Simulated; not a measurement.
Single-point calculation of CH₅ClSi

System: CH₅ClSi.
Method: RHF-CCSD(T), frozen core/def2-TZVPP.

The geometry comes from this level: PBE0-D4/def2-TZVP.

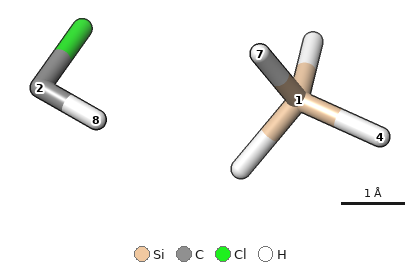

Fig. 1: The structure (stick view, seen at a tilt; atoms are numbered from 1 in the order of the input). Bond lengths as drawn: C–Cl 1.68 Å, C–H 1.11 Å and H–Si 1.48 to 1.49 Å.

Key numbers

```csv
quantity,value
outcome,converged
total energy,−21487.7630 eV
mean-field energy,−21472.6305 eV
CCSD correlation,−14.5571 eV
(T) correction,−0.5753 eV
T1 diagnostic,0.018
SCF solution under orbital rotations,stable within restricted orbitals
hardware,"2 threads of Arm Neoverse V2, 23 GiB of memory available, shared host"
wall time,36 s (CPU time 70 s)
peak memory,1.7 GiB
```

Input
```yaml
crystal:
  periodic: [false, false, false]
  atoms:
    - {symbol: Si, position_ang: [-0.894886, 0.692770, -0.738959]}
    - {symbol: C, position_ang: [1.837743, -1.636486, 1.338714]}
    - {symbol: Cl, position_ang: [1.837930, 0.017145, 1.639381]}
    - {symbol: H, position_ang: [-1.994056, 0.742287, -1.735463]}
    - {symbol: H, position_ang: [-0.620117, 2.059400, -0.231851]}
    - {symbol: H, position_ang: [-1.293456, -0.189654, 0.387694]}
    - {symbol: H, position_ang: [0.325678, 0.141351, -1.381595]}
    - {symbol: H, position_ang: [1.028904, -1.740251, 0.582756]}
basis:
  gaussian: {orbitals: def2-TZVPP}
correlation: {method: ccsd_t}
```

Launch command:
```bash
dft run in.yaml --threads 2 --pin off --events-out ev --progress --plain --max-ram 4352MiB
```

The program's output
```
Functional definition: HF
  name "HF"
  cite "Fock, Z. Phys. 61, 126 (1930) doi:10.1007/BF01340294"
  parent pbe
  exchange = exact_x
  correlation = 0
1060 factors; integrals over basis functions are off by at most 8.2e-4 eV
mean field evaluation 1: about -21471.1187 eV, gradient 1.5e1 eV
mean field evaluation 2: about -21471.2923 eV, gradient 1.6e1 eV
mean field evaluation 4: about -21472.6063 eV, gradient 2.2e0 eV
mean field evaluation 8: about -21472.6295 eV, gradient 3.2e-1 eV
mean field evaluation 16: about -21472.6305 eV, gradient 2.5e-6 eV
mean field -21472.63053055 eV, -789.1046173259 hartree, gradient 2.5e-6 eV, S^2 0.000000; 0 other end points of the search recorded, 0 dependent functions left out; unrestricted orbitals would lower it
11 core orbitals not correlated: weight in the atoms' cores, before any rotation towards them, 1.000 or more for the frozen orbitals, at most 0.000 for the correlated occupied ones
reference -21472.63053055 eV, -789.1046173259 hartree; 10, 10 occupied and 164, 164 virtual orbitals, 1060 factors
second order -12.88546682 eV of doubles, -0.00000000 eV of singles
cycle   1  -13.96725602 eV  change    -1.1e0 eV  update   9.9e-2
cycle   2  -14.43953800 eV  change   -4.7e-1 eV  update   3.5e-2
cycle   3  -14.56354524 eV  change   -1.2e-1 eV  update   2.2e-2
cycle   4  -14.55614982 eV  change    7.4e-3 eV  update   8.6e-3
cycle   5  -14.55616860 eV  change   -1.9e-5 eV  update   3.2e-3
cycle   6  -14.55691574 eV  change   -7.5e-4 eV  update   1.1e-3
cycle   7  -14.55701457 eV  change   -9.9e-5 eV  update   3.4e-4
cycle   8  -14.55715236 eV  change   -1.4e-4 eV  update   1.3e-4
cycle   9  -14.55715009 eV  change    2.3e-6 eV  update   5.1e-5
cycle  10  -14.55712502 eV  change    2.5e-5 eV  update   2.6e-5
cycle  11  -14.55713117 eV  change   -6.2e-6 eV  update   1.3e-5
```

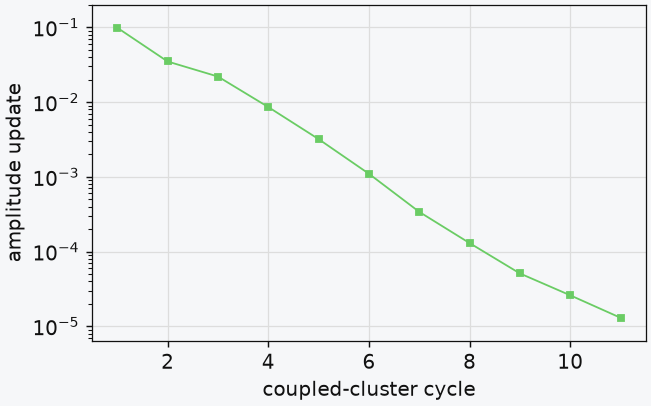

Fig. 2: Convergence of the coupled-cluster equations: amplitude update against the coupled-cluster cycle. The residual falls at every step.

```
perturbative correction -0.57533801 eV, -0.0211432818 hartree
Total energy: -21487.76299973 eV, -789.6607253111 hartree
```
